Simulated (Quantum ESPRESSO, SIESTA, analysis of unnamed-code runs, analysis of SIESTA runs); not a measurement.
# Where Mg_Al puts its levels in AlAs (F-43m) (SIESTA), part 3 of 3

Question: at which Fermi levels does Mg_Al in AlAs (F-43m) change its charge? Model: a cell of 54 host atoms with 1 Al taken out and 1 Mg put in.

SIESTA 5.4.2; SIESTA numerical-orbital DFT, PBEsol, DZP basis, PseudoDojo 0.4.1 potentials converted to PSML; charged supercells in a uniform background, point-charge correction with alignment at far sites.

So far. Step 2 (Band edges): The gap at this level is 1.52 eV. Step 3 (Relaxing each charge state): Against the host's sites the lattice moves most at charge +1 (0.15 Å); the smallest move among the states is 0.10 Å.

**4. Corrections and levels**

A charged cell interacts with its images and the background. The point-charge term, screened by the static dielectric constant, takes that out, and the potential far from the defect is aligned with the host's. Chemical potentials: Al (fcc), As (grey arsenic (A7)) and Mg (hcp), run alike.

By state, in eV; the first energy still holds the atoms taken out or put in:

| charge | moment (μB) | energy over the host, electrons at the valence top | point-charge term | potential shift at far sites | its spread | correction |
| --- | --- | --- | --- | --- | --- | --- |
| −1 | 0 | -1548.88 | 0.153 | 0.017 | 0.011 | 0.137 |
| 0 | 1 | -1548.89 | 0.000 | - | - | 0.000 |
| +1 | 0 | -1548.86 | 0.153 | -0.094 | 0.023 | 0.059 |
| +1 | 2 | -1548.74 | 0.153 | -0.082 | 0.025 | 0.071 |

Potentials at atomic sites for charge −1, some of the atoms; distances and the model charge refer to the site on which the defect was built:

| atom | distance from that site (Å) | potential less the host's (eV) | point-charge model (eV) |
| --- | --- | --- | --- |
| As18 | 2.543 | 0.339 | 0.155 |
| Al53 | 4.020 | 0.040 | 0.010 |
| Al23 | 4.029 | 0.040 | 0.009 |
| Al47 | 4.038 | 0.040 | 0.009 |
| As14 | 4.717 | -0.009 | -0.022 |
| As4 | 4.720 | -0.010 | -0.022 |
| Al43 | 5.689 | -0.056 | -0.051 |
| As20 | 6.200 | -0.009 | -0.043 |
| Al9 | 6.969 | -0.044 | -0.052 |
| Al27 | 6.975 | -0.042 | -0.052 |
| As10 | 7.398 | -0.042 | -0.054 |

Over the charge states the far sites scatter by a standard deviation of up to 0.02 eV about the model once its mean shift is taken off, which is the uncertainty of the alignment.

Limit set by the element alone; other compounds of these elements are not counted. Chemical potentials from the elements' reference states: Al 0.00 eV, As -1.01 eV, Mg 0.00 eV. Formation energies (Al-rich), with the Fermi level at the valence top and at the conduction bottom (gap 1.52 eV):

| charge | at valence top (eV) | at conduction bottom (eV) | correction included (eV) |
| --- | --- | --- | --- |
| +1 | 1.31 | 2.83 | 0.06 |
| 0 | 1.22 | 1.22 | 0.00 |
| −1 | 1.37 | -0.15 | 0.14 |

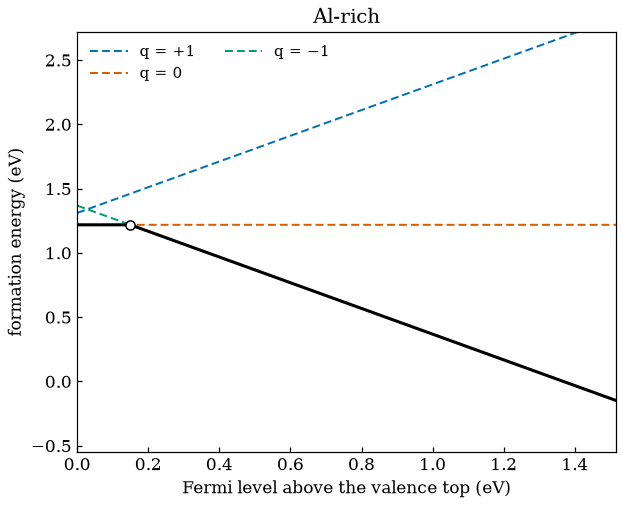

Formation energy against Fermi level; the thick line follows the lowest charge state and circles mark the transition levels.

Limit set by the element alone; other compounds of these elements are not counted. Chemical potentials from the elements' reference states: As 0.00 eV, Al -1.01 eV, Mg 0.00 eV. Formation energies (As-rich), with the Fermi level at the valence top and at the conduction bottom (gap 1.52 eV):

| charge | at valence top (eV) | at conduction bottom (eV) | correction included (eV) |
| --- | --- | --- | --- |
| +1 | 0.30 | 1.82 | 0.06 |
| 0 | 0.21 | 0.21 | 0.00 |
| −1 | 0.36 | -1.16 | 0.14 |

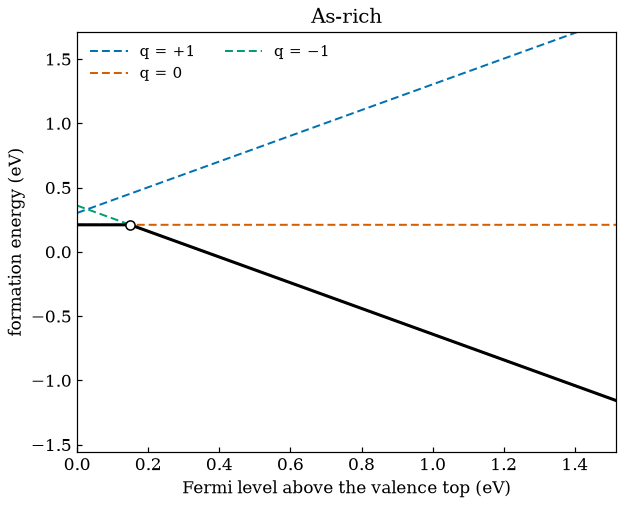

Formation energy against Fermi level; the thick line follows the lowest charge state and circles mark the transition levels.

So at this level: (+1/0) at -0.09 eV (-0.03 without the correction) and (0/−1) at 0.15 eV (0.01 without the correction), in a gap of 1.52 eV. (+1/0) lies outside the gap, so the charge beyond is not the lowest at any Fermi level in the gap, within the error of the correction. Before or after the correction (0/−1) lies near a band edge or past it: the carrier may then sit in a band, where the correction doesn't apply, so this need not be the level of a bound state.

The charge transition levels (eV, zero at the valence-band top of the host):

|  | conduction bottom | valence top |
| --- | --- | --- |
| Mg_Al | 1.52 | 0.00 |

|  | level | energy (eV) |
| --- | --- | --- |
| Mg_Al | (+1/0) | -0.09 |
| Mg_Al | (0/−1) | 0.15 |

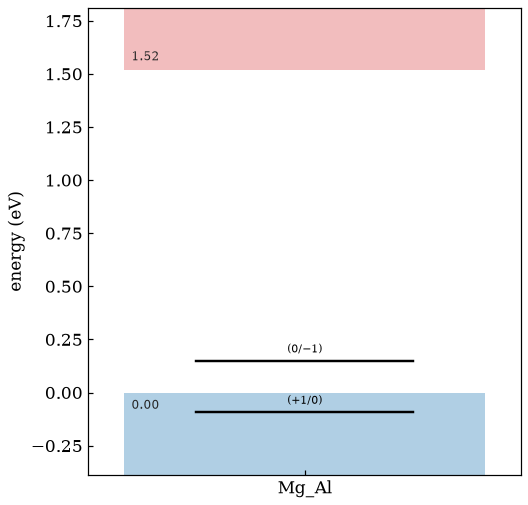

Charge transition levels. Shaded: valence and conduction bands.

**5. Outcome**

```
gap of the host (SIESTA, PBEsol)              : 1.52 eV
level (plus 1/0), SIESTA, PBEsol, DZP, 2×2×2  : -0.09 eV above the valence top, near a band edge before or after the correction
level (0/minus 1), SIESTA, PBEsol, DZP, 2×2×2 : 0.15 eV above the valence top, near a band edge before or after the correction
```

What this shows: At the level trusted most (SIESTA, PBEsol, DZP, 2×2×2) the charge changes at 0.15 eV (0/−1) above the valence top, in a gap of 1.52 eV. Without the point-charge correction (0/−1) would lie near a band edge or past it, so the depth rests on a correction that holds for a bound carrier alone. At charge 0, 37 % of the majority spin on the atoms lies within 4 Å of the centre, against 15 % for an even spread over the atoms of the kind that holds most of it, between a bound and a band state. (0/−1) lies within 0.15 eV of a band edge, so whether the charge beyond is stable at all is within the error of the correction. Of the charges placed (−1, 0 and +1), the lowest changes at 0.15 eV (0/−1) above the valence top, in a gap of 1.52 eV. (+1/0) reaches a band edge before or after the correction; the carrier may then sit in a band, where the point-charge correction doesn't apply and the value depends on how these k-points fill the band, which is not corrected here. The formation energy turns negative for some Fermi levels (Al-rich), which would push the Fermi level away from there. The formation energy turns negative for some Fermi levels (As-rich), which would push the Fermi level away from there. Only the charges −1, 0 and +1 were placed; others may be stable too. Compounds of Mg with the host's elements are not counted; they lower the chemical potential of the dopant and raise these formation energies. Limits: PBEsol makes the gap too small and tends to spread out bound carriers.

Simulated data, not a measurement (program: analysis of SIESTA runs).

[Logs are printed without paths, hosts, clocks, repeated set-up lines and the standing remarks that a program may print on its own settings, such as how far it seeks lower states.]

[Hosts, paths, dates, database ids (printed as entryN), source tags and the programs' standing remarks are cut or masked in the printed files.]

[For some hosts the program warned that the k-mesh of the response run may be too coarse for force constants and the static dielectric constant; such warnings are not shown here.]

[Charge tables in the logs are Mulliken or Hirshfeld populations, whose sizes and signs can differ; where basis functions stand at a vacancy, SIESTA counts their charge against the missing atom's valence.]

[In relaxation paths of CP2K, step 0 can be the structure after the first move, since the trajectory file begins there, and the last row can be the final structure solved once more.]

[This study's Quantum ESPRESSO runs used version 7.5.]
